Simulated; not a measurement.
## Functionals, potentials and the resistivity of CoSi2 (Fm-3m)

How much do the functional and the lattice constant change phonon scattering in CoSi2 (Fm-3m)?

Program: an electronic-structure code. Level of theory: DFT PBE, scalar-relativistic, plane waves, PAW, in the first sound run; inputs show where later runs differ. Results are calculated unless marked as measured.

**1. Starting point**

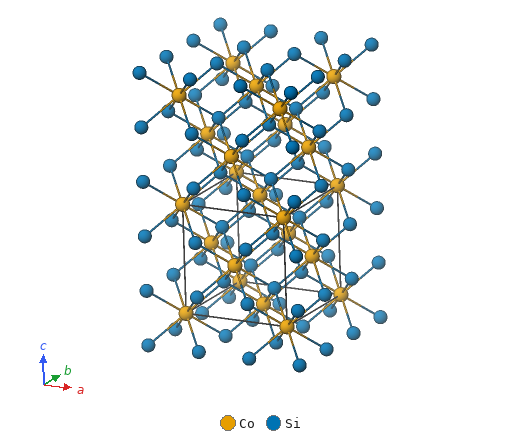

The starting structure, seen slightly off an axis (cobalt orange, silicon blue). 1×1×2 cells are drawn. This picture shows the conventional cell, with its axes. Some periodic images of atoms are drawn too.

**2. Relaxing cell and atoms**

The structure is brought to rest under this functional.

Input file input.yaml:

```yaml
crystal:
  lattice:
    - [0.0, 2.678, 2.678]
    - [2.678, 0.0, 2.678]
    - [2.678, 2.678, 0.0]
  atoms:
    - { symbol: Co, position: [0.0, 0.0, 0.0] }
    - { symbol: Si, position: [0.25, 0.25, 0.25] }
    - { symbol: Si, position: [0.75, 0.75, 0.75] }
kpoints:
  mp_grid: { grid: [10, 10, 10] }
hamiltonian:
  xc: pbe
scf:
  occupations: { method: gaussian, width: 0.1 }
output:
  forces: true
  stress: true
  eigenvalues: true
relax:
  adjacent_minimum: "off"
  f_tol: 0.005
  max_steps: 80
  cell: { stress_tol: 0.05 }
```

Run with:

```bash
$ dft run input.yaml --threads 4 --pin off --max-ram 16384MiB --backend cpu --events-out ev --progress --plain --runs-dir out
```

Numbers of over 12 decimals in the logs are rounded to 6 here.

The log of the run:

```text
[the first part of the log is left out]
  E_vxc        = -305.170593  (∫ρ·V_xc dr)
  E_paw        = -2541.393011  (= ΣΔE_a)
  E_vpaw       = -495.874918  (= ΣTr[D̂ρ^β])
  E_aug_tail   = 0.000158  (compensation charges beyond the density's cutoff)
  E_ewald      = -2316.908724
  E_smearing   = -0.003734  (= −TS)
  E_closure    = 0.000000  (closes the sum)
  Σ components = -6399.178637   (vs F -6399.178637, Δ=0.00e0)
--- Forces (eV/Å), atoms counted from 1 ---
  atom   1  Co    -0.00000000     0.00000000     0.00000000
  atom   2  Si    -0.00000000     0.00000000     0.00000000
  atom   3  Si     0.00000000    -0.00000000    -0.00000000
  max |Σ_I F_I| component: 1.85e-17 eV/Å
--- Stress (GPa, compression-positive) ---
        0.001884      -0.000000      -0.000000
       -0.000000       0.001884      -0.000000
        0.000000      -0.000000       0.001884
  P = ⅓ Tr σ = 0.0019 GPa (0.019 kbar)
--- Band table (eV; the first three rows and the last of 47) ---
  k-point 0: bands = ["-81.9037", "-45.2184", "-45.2184", "-45.2184", "-0.2721", "8.7737", "8.7737", "8.7737", "10.9500", "10.9500", "13.5886", "16.2747", "16.2747", "16.2747", "16.2764", "16.2764", "16.2764"]
  k-point 1: bands = ["-81.9037", "-45.2186", "-45.2184", "-45.2184", "-0.1203", "8.3996", "8.8275", "8.8275", "10.9054", "10.9054", "13.6571", "14.6646", "15.3797", "15.3797", "17.1696", "17.1696", "18.0740"]
  k-point 2: bands = ["-81.9037", "-45.2192", "-45.2185", "-45.2185", "0.3308", "7.4431", "8.9690", "8.9690", "10.8232", "10.8232", "12.5875", "14.4936", "14.4936", "14.8088", "17.0096", "17.0096", "17.6874"]
  k-point 46: bands = ["-81.9036", "-45.2202", "-45.2198", "-45.2192", "4.4094", "5.1196", "6.4103", "7.3276", "10.3204", "10.7154", "10.9050", "11.3994", "12.1199", "15.7097", "17.4096", "17.8740", "20.4109"]
--- Relaxed structure (3 steps of the walk, 3 accepted, 1 SCFs on fresh bases) ---
  F+E_penalty+E_count = -6399.17863672 eV   max|allowed force component| = 1.511e-16 eV/Å   (the final SCF, on the basis selected at the relaxed cell)
  cell:  # Å, volume = 38.4901 Å³
    - [0, 2.679824, 2.679824]
    - [2.679824, 0, 2.679824]
    - [2.679824, 2.679824, 0]
  atoms:
    - { symbol: Co, position: [0, 0, 0] }
    - { symbol: Si, position: [0.25, 0.25, 0.25] }
    - { symbol: Si, position: [0.750000, 0.750000, 0.750000] }
```

Run time: 2.1 s. Hardware: 4 threads of Arm Neoverse V2, shared host; peak memory 0.35 GiB.

This run has no spin polarisation, although Co can carry a moment.

Little changed from the start: no atom moved by 0.005 Å and no cell edge by 0.1 %.

Numbers from this step:

| Property | Result |
| --- | --- |
| pressure | 0.001884 GPa |
| volume per atom | 12.83 Å³ |
| metallic on mesh | yes |
| gap on the k-mesh | 0 eV |

The largest force is now zero by symmetry and the largest stress component 0.0019 GPa.

**3. Tight relaxation (LDA, PAW)**

The cell is relaxed at this level, with tight thresholds.

This step: DFT LDA, scalar-relativistic, plane waves, PAW.

Input file input.yaml:

```yaml
crystal:
  lattice:
    - [0.0, 2.6798236004, 2.6798236004]
    - [2.6798236004, 0.0, 2.6798236004]
    - [2.6798236004, 2.6798236004, 0.0]
  atoms:
    - { symbol: Co, position: [0.0, 0.0, 0.0] }
    - { symbol: Si, position: [0.25, 0.25, 0.25] }
    - { symbol: Si, position: [0.75, 0.75, 0.75] }
kpoints:
  mp_grid: { grid: [10, 10, 10] }
hamiltonian:
  xc: lda
scf:
  occupations: { method: methfessel_paxton, width: 0.2 }
output:
  forces: true
  stress: true
  eigenvalues: true
relax:
  adjacent_minimum: "off"
  f_tol: 0.001
  max_steps: 60
  cell: { stress_tol: 0.01 }
```

The log of the run:

```text
[the first part of the log is left out]
  E_paw        = -2426.739816  (= ΣΔE_a)
  E_vpaw       = -499.443062  (= ΣTr[D̂ρ^β])
  E_aug_tail   = 0.000011  (compensation charges beyond the density's cutoff)
  E_ewald      = -2354.706854
  E_core_change = 0.586912  (= ΣΔE_core)
  E_smearing   = 0.002568  (= −TS)
  E_closure    = -0.000000  (closes the sum)
  Σ components = -6281.922126   (vs F -6281.922126, Δ=0.00e0)
[...]
--- Stress (GPa, compression-positive) ---
        0.001492       0.000000      -0.000000
       -0.000000       0.001492      -0.000000
       -0.000000       0.000000       0.001492
  P = ⅓ Tr σ = 0.0015 GPa (0.015 kbar)
--- Band table (eV; the first three rows and the last of 47) ---
[...]
--- Relaxed structure (6 steps of the walk, 6 accepted, 2 SCFs on fresh bases) ---
[...]
cell:  # Å, volume = 36.6661 Å³
    - [0, 2.636807, 2.636807]
    - [2.636807, 0, 2.636807]
    - [2.636807, 2.636807, 0]
  atoms:
    - { symbol: Co, position: [0, 0, 0] }
    - { symbol: Si, position: [0.250000, 0.250000, 0.250000] }
    - { symbol: Si, position: [0.750000, 0.750000, 0.750000] }
```

Run time: 4.5 s. Hardware: 4 threads; peak memory 0.35 GiB; 14 s of CPU time.

Relaxation path:

| step | energy less that of the first step (eV) | largest force component (eV/Å) | pressure (GPa) | volume (Å³) |
| --- | --- | --- | --- | --- |
| 1 | 0.0000 | 0.0000 | -8.87 | 38.49 |
| 2 | -0.0445 | 0.0000 | -3.82 | 37.40 |
| 3 | -0.0537 | 0.0000 | 0.35 | 36.61 |
| 4 | -0.0538 | 0.0000 | -0.01 | 36.68 |
| 5 | -0.0538 | 0.0000 | 0.00 | 36.68 |
| 6 | -0.0528 | 0.0000 | -0.05 | 36.68 |
| 7 | -0.0528 | 0.0000 | 0.00 | 36.67 |
| 8 | -0.0528 | 0.0000 | 0.00 | 36.67 |

The log counts 2 steps on a newly chosen plane-wave basis, not all of them marked here; energy and pressure can jump at such steps.

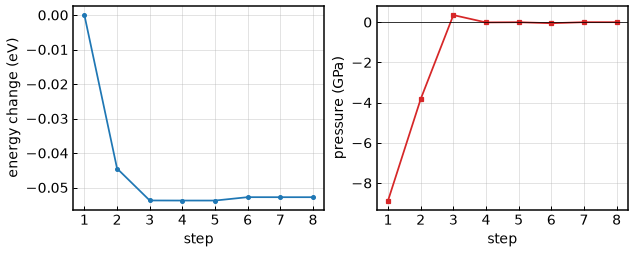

Energy and pressure along the relaxation.

| conventional cell, symmetrised | before | after | change |
| --- | --- | --- | --- |
| a (Å) | 5.360 | 5.274 | -1.6 % |
| b (Å) | 5.360 | 5.274 | -1.6 % |
| c (Å) | 5.360 | 5.274 | -1.6 % |
| volume (Å³/atom) | 12.83 | 12.22 | -4.7 % |

The relaxed structure:

```xyz
3
Lattice="0.0000 2.6368 2.6368 2.6368 0.0000 2.6368 2.6368 2.6368 0.0000" Properties=species:S:1:pos:R:3 pbc="T T T"
Co    0.0000    0.0000    0.0000
Si    1.3184    1.3184    1.3184
Si    3.9552    3.9552    3.9552
```

Numbers from this step:

* pressure: 0.001492 GPa
* volume per atom: 12.22 Å³

The largest force is now zero by symmetry and the largest stress component 0.0015 GPa, small enough for phonons.

**4. Coupling and resistivity: LDA at its own relaxed cell**

The functional sets the lattice constant, the bands and the force constants.

Input file input.yaml:

```yaml
crystal:
  lattice:
    - [0.0, 2.6368066448, 2.6368066448]
    - [2.6368066448, 0.0, 2.6368066448]
    - [2.6368066448, 2.6368066448, 0.0]
  atoms:
    - { symbol: Co, position: [0.0, 0.0, 0.0] }
    - { symbol: Si, position: [0.25, 0.25, 0.25] }
    - { symbol: Si, position: [0.75, 0.75, 0.75] }
kpoints:
  mp_grid: { grid: [8, 8, 8] }
hamiltonian:
  xc: lda
scf:
  occupations: { method: methfessel_paxton, width: 0.2 }
output:
  eigenvalues: true
phonons:
  method: dfpt
  qmesh: [2, 2, 2]
  temperatures: { t_max: 1000, t_step: 50 }
  qpath:
    path:
      - [[0.0, 0.0, 0.0], [0.5, 0.0, 0.5], [0.625, 0.25, 0.625]]
      - [[0.375, 0.375, 0.75], [0.0, 0.0, 0.0], [0.5, 0.5, 0.5], [0.5, 0.25, 0.75], [0.5, 0.0, 0.5]]
    npoints: 10
  electrical_resistivity:
    mesh: [12, 12, 12]
    temperatures: [20.0, 50.0, 80.0, 100.0, 150.0, 200.0, 273.0, 300.0, 400.0, 500.0, 600.0, 800.0]
  superconductivity: { mesh: [12, 12, 12], eliashberg_equations: false }
```

The log of the run:

```text
[...]
Crystal: 3 atoms, lattice volume = 36.666 Å³
Basis set: ecut = 420 eV, 725 PW (Γ), exchange–correlation on 50×50×50 points (8 copies of the dense FFT grid, shifted against one another)
Bands: 17, of which v1, the nominal top of the filled ones, is band 13 counted from 1 (12 counted from 0)
Symmetry: 48 space group operations
k-points: 29 of 512
[...]
SCF iter   1: F=—  HF=-6281.924696 eV  |F-HF|=—  |Δ(HF+E_count)|=         —  Δρ=1.00e-2  dr2=1.83e-2  ethr=1.77e-3  ⟨swp⟩=5.0  Hψ=2458  notcnv=0
[...]
SCF iter  10: F=-6281.922388 eV  HF=-6281.922388 eV  |F-HF|=5.46e-12  |Δ(HF+E_count)|=  3.09e-11  S|Δr|=    0.00e0  Δρ=1.53e-7  dr2=4.45e-12  ethr=1.00e-12  ⟨swp⟩=6.8  Hψ=2204  notcnv=0
SCF 1 converged in 10 iterations: F = -6281.922388 eV  dr2 = 4.45e-12
[...]
phonons: the bands overlap, so this run is a metal and interpolates without the dipole-dipole term. If the crystal is really an insulator or semiconductor, its LO-TO splitting is missing
NSCF: frozen V_eff on 29 k-points
[...]
DFPT response loops at q = (0, 0, 0) (fractional): preconditioner auto → Kerker (q_TF=auto, 2.560 Å⁻¹) (partly filled bands, converged f_vac=0.000); β = 1.00, the filter's whole step (`scf.mixing.beta` (0.50) is not read by the response loops under this deck's `scf.mixing.preconditioner`; to damp them name `kerker` or `kerker_dos`, under which they read `scf.mixing.beta`, and type it under 1.00, their step now; both keys bind the ground state too); Broyden in place of MSR1
[...]
SCF iter   1: F=—  HF=-6281.924696 eV  |F-HF|=—  |Δ(HF+E_count)|=         —  Δρ=1.00e-2  dr2=1.83e-2  ethr=1.77e-3  ⟨swp⟩=5.0  Hψ=2458  notcnv=0
[...]
SCF iter  10: F=-6281.922388 eV  HF=-6281.922388 eV  |F-HF|=7.28e-12  |Δ(HF+E_count)|=  3.46e-11  S|Δr|=    0.00e0  Δρ=1.54e-7  dr2=4.52e-12  ethr=1.00e-12  ⟨swp⟩=3.0  Hψ=1166  notcnv=0
SCF 2 converged in 10 iterations: F = -6281.922388 eV  dr2 = 4.52e-12
[...]
SCF converged after 10 iterations
Stability not checked: this state was not tested for a lower state beside it, because cold or Methfessel-Paxton smearing, or corrected tetrahedra, fill the levels in a way that the test cannot read (fill_not_monotonic; see scf.lower_state_search)
Free energy (F): -6281.922388 eV
[...]
Internal energy: -6281.922604 eV  (E = F + TS)
E sigma→0 (E₀):  -6281.922442 eV
Entropy (-TS):   0.000216 eV (0.072 meV/atom)
Fermi energy:    13.351354 eV
[...]
--- Band table (eV; the first three rows and the last of 29) ---
  k-point 0: bands = [... 9 lower, 11.3231, 14.4919, 16.8446, 16.8446, 16.8446, 17.0070, 17.0070, 17.0070]
  k-point 1: bands = [... 9 lower, 11.2542, 14.1676, 15.2860, 15.7776, 15.7776, 18.0086, 18.0086, 18.7360]
  k-point 2: bands = [... 9 lower, 11.1759, 12.4517, 14.6250, 14.6250, 15.8943, 17.4738, 17.4738, 18.1591]
  k-point 28: bands = [... 9 lower, 10.9307, 11.2623, 11.8189, 12.6663, 17.2179, 17.2179, 19.2433, 20.1535]
--- Phonons (Γ-DFPT): 2 representative perturbations + reference (Σ response iterations 8) ---
  ASR residual: 9.926e-5 → 0.000e0 eV/Å²; symmetrization residual: 8.108e-9 eV/Å²
  ASR residual per site (eV/Å²): 9.93e-5 6.77e-6 6.77e-6
  Γ frequencies (cm⁻¹): 0.00 0.00 0.00 331.26 331.26 331.26 346.36 346.36 346.36
--- Phonons (arbitrary-q DFPT): 3 irreducible q on the 2×2×2 mesh ---
  q = [0.0000, 0.0000, 0.0000] (star 1, of the zone-centre solve; hermiticity 1.28e-9, symmetrization 2.15e-13): -0.00 0.00 0.00 331.26 331.26 331.26 346.36 346.36 346.36
  q = [0.0000, 0.0000, -0.5000] (star 4, 2 solved perturbations on 150 of 512 k-point pairs; hermiticity 4.49e-9, symmetrization 2.53e-13): 123.03 123.03 313.68 326.79 326.79 354.85 370.30 370.30 372.77
  q = [0.0000, -0.5000, -0.5000] (star 3, 4 solved perturbations in 308 linear systems a pass and spin channel, the states on 95 of 512 k-point pairs; hermiticity 2.39e-8, symmetrization 7.15e-13): 193.62 193.62 268.81 278.68 278.68 295.74 377.09 395.91 395.91
  sum rule: each row above includes the acoustic sum rule's correction from the zone centre's row sums; it moved no ω² by more than (0.68 cm⁻¹)²
  mesh force constants: q→R imaginary residual 2.27e-17; ASR residual 9.926e-5 → 0.000e0 eV/Å²; symmetrization residual 8.882e-15 eV/Å²
  interpolated dispersion: 62 rows × 9 modes
  density of states and harmonic sums: on the 20×20×20 q-mesh, interpolated from the force constants of a 2×2×2 supercell (no non-analytic term)
  largest difference from the sums on the solved wave vectors: F 5.62e-2 eV, S 8.85e-5 and C_V 3.23e-5 eV/K
  zero-point energy: 0.163671 eV/cell   skipped modes (ω ≤ 0): 3   left out of the sums: 4.17e-5 of the cell's modes: C_V's classical limit lies that fraction below 3 k_B per atom; for a crystal, a wire or a layer, F and S can be off by more, and a phonons.interpolated_qmesh denser along its periods is the remedy for the sampling
--- Electrical resistivity: potentials and phonons of a 2×2×2 supercell ---
  scattering by harmonic phonons alone, with no dipole-dipole term; scattering by other electrons, impurities, surfaces and spin disorder is left out, and so is spin–orbit coupling
  the resistivity is that of a variational response, whose dependence on the energy is improved iteratively
  at the Fermi level of each mesh (of a tensor a third of its trace):
           mesh   spin    states/(eV spin)  plasma energy (eV)         λ      λ_tr    ħω_log (meV)
       12×12×12                     0.4947              6.4492    0.3653    0.3523          28.109
          6×6×6                     0.5040              6.2191    0.3577    0.3523          28.451
          3×3×3                     0.5717              6.2495    0.4206    0.4131          29.648
  resistivity on the deck's mesh, µΩ·cm:
     T (K)       trace/3  mesh converged            xx            yy            zz    lowest order   relaxation time
     20.00     1.8447e-3              no     1.8447e-3     1.8447e-3     1.8447e-3       4.0043e-3         6.1291e-3
     50.00     1.3208e-1              no     1.3208e-1     1.3208e-1     1.3208e-1       1.9398e-1         1.8875e-1
     80.00     6.1056e-1              no     6.1056e-1     6.1056e-1     6.1056e-1       7.8402e-1         7.2103e-1
    100.00      1.1273e0              no      1.1273e0      1.1273e0      1.1273e0        1.3625e0          1.2550e0
    150.00      2.8595e0              no      2.8595e0      2.8595e0      2.8595e0        3.1501e0          3.0139e0
    200.00      4.8242e0              no      4.8242e0      4.8242e0      4.8242e0        5.0908e0          5.0166e0
    273.00      7.6812e0              no      7.6812e0      7.6812e0      7.6812e0        7.9091e0          7.9436e0
    300.00      8.7114e0              no      8.7114e0      8.7114e0      8.7114e0        8.9334e0          9.0012e0
    400.00      1.2416e1              no      1.2416e1      1.2416e1      1.2416e1        1.2655e1          1.2809e1
    500.00      1.6005e1              no      1.6005e1      1.6005e1      1.6005e1        1.6304e1          1.6500e1
    600.00      1.9529e1              no      1.9529e1      1.9529e1      1.9529e1        1.9921e1          2.0124e1
    800.00      2.6478e1              no      2.6478e1      2.6478e1      2.6478e1        2.7160e1          2.7270e1
  mean free path at 20 K (of a tensor a third of its trace): 52224 nm by what each carries, 50359 by the Fermi surface alone
  Hall coefficient in a weak field at 20 K (a third of the trace): 2.253e-10 m³/C (how far it moves between the two finest meshes is not known); by each state's relaxation time: 1.704e-10 m³/C; by a constant relaxation time: 2.143e-10 m³/C
[...]
the resistivity times a path that all electrons share, by the Fermi surface of the deck's mesh alone (a third of the trace): 9.290e-16 Ω·m²
  not converged in the mesh (λ; the resistivity at 20 K by 10.65 %; the resistivity at 50 K by 2.65 %; the resistivity at 80 K by 3.98 %; the resistivity at 100 K by 4.34 %; the resistivity at 150 K by 5.12 %; the resistivity at 200 K by 5.64 %; the resistivity at 273 K by 6.01 %; the resistivity at 300 K by 6.08 %; the resistivity at 400 K by 6.17 %; the resistivity at 500 K by 6.14 %; the resistivity at 600 K by 6. [...]
  vibrations of 8 cells: unjudged by the run; compare a larger repeat
  the changes of the potential over all sites missed a rigid shift's by 0.00 % (the site terms' by 0.01 %)
  between the force constants' wavevectors the phonons are obtained by Fourier interpolation alone: along a vector of fewer than three repeats the shortest translation of the supercell is 7.458 Å, and under 7.500 Å the phonon self-energy is left out by default: enlarge phonons.supercell (under dfpt, phonons.qmesh)
--- Superconductivity: potentials and phonons of a 2×2×2 supercell ---
  pairing by harmonic phonons, in the closed forms alone; spin fluctuations are left out, and so is spin–orbit coupling
           mesh         λ    ħω_log (meV)  μ* declared at (meV)
       12×12×12    0.3653          28.109               33.879
          6×6×6    0.3577          28.451               34.019
          3×3×3    0.4206          29.648               34.658
  λ by the species' shares of the modes' patterns: Co 0.1425, Si 0.2228
  transition temperature on the deck's mesh (K), isotropic and anisotropic, restricted to the Fermi surface (FSR) and over the full bandwidth (FBW), and the last with the density of states resolved in a narrower window:
        μ*   McMillan   Allen–Dynes      iso. FSR      iso. FBW    aniso. FSR    aniso. FBW  narrow window
      0.08      1.337         1.358             -             -             -             -              -
      0.10      0.782         0.792             -             -             -             -              -
      0.12      0.405         0.410             -             -             -             -              -
      0.13      0.275         0.278             -             -             -             -              -
      0.14      0.177         0.179             -             -             -             -              -
      0.16      0.061         0.062             -             -             -             -              -
      0.20      0.002         0.002             -             -             -             -              -
  not judged without the Eliashberg equations: between neighbouring meshes, the two finest first, λ moves by 2.08 % and 17.59 %
  vibrations of 8 cells: unjudged by the run; compare a larger repeat
[...]
```

It took 33 s on 4 threads; peak memory 0.73 GiB; 2.1 min of CPU time.

The column dr2 measures how far the density is from self-consistency, as an energy; F and HF (Harris–Foulkes) agree once it is small.

Numbers from this step:

```yaml
zero_point_energy: 0.1637 eV/cell
share_of_imaginary_modes_in_the_plain_interpolation_between_solved_wavevectors: 0
highest_frequency_solved_or_plainly_interpolated: 402.6 cm⁻¹
debye_temperature_second_moment: 569 K
resistivity_at_300_k: 8.711 μΩ cm
coupling_constant_lambda: 0.3653
density_of_states_at_the_fermi_level: 0.4947 states/eV a spin and cell
log_mean_phonon_energy_omega_log: 28.11 meV
transport_coupling_constant_lambda_tr: 0.3523, 0.3523, 0.3523 (xx, yy, zz)
drude_plasma_energy: 6.449, 6.449, 6.449 eV (xx, yy, zz)
resistivity_times_mean_free_path: 9.29, 9.29, 9.29 × 10⁻¹⁶ Ω m² (xx, yy, zz)
second_moment_phonon_energy_omega: 33.88 meV
```

Solved on the 2×2×2 mesh alone; all other wavevectors are interpolated. Phonon branches along the path, in cm⁻¹:

| point | branch 1 | branch 2 | branch 3 | branch 4 | branch 5 | branch 6 | branch 7 | branch 8 | branch 9 |
| --- | --- | --- | --- | --- | --- | --- | --- | --- | --- |
| Γ | 0 | 0 | 0 | 331 | 331 | 331 | 346 | 346 | 346 |
| X | 194 | 194 | 269 | 279 | 279 | 296 | 377 | 396 | 396 |
| U | 175 | 237 | 245 | 282 | 288 | 335 | 373 | 390 | 393 |
| jump to K | 175 | 237 | 245 | 282 | 288 | 335 | 373 | 390 | 393 |
| Γ | 0 | 0 | 0 | 331 | 331 | 331 | 346 | 346 | 346 |
| L | 123 | 123 | 314 | 327 | 327 | 355 | 370 | 370 | 373 |
| W | 203 | 235 | 235 | 279 | 282 | 359 | 359 | 376 | 403 |
| X | 194 | 194 | 269 | 279 | 279 | 296 | 377 | 396 | 396 |

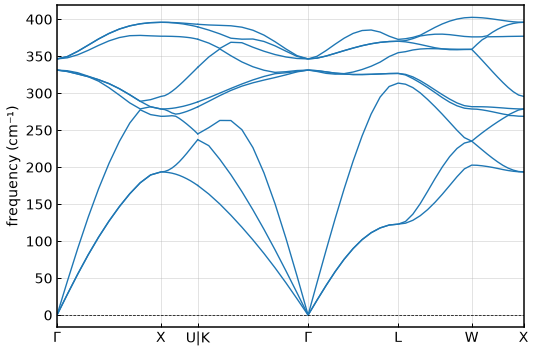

Phonon branches along the path.

(Continued in part 2 of 5.)

[Logs are printed without paths, hosts, clocks, repeated set-up lines and the standing remarks that a program may print on its own settings, such as how far it seeks lower states.]

[Hosts, paths, dates, database ids (printed as entryN), source tags and the programs' standing remarks are cut or masked in the printed files.]
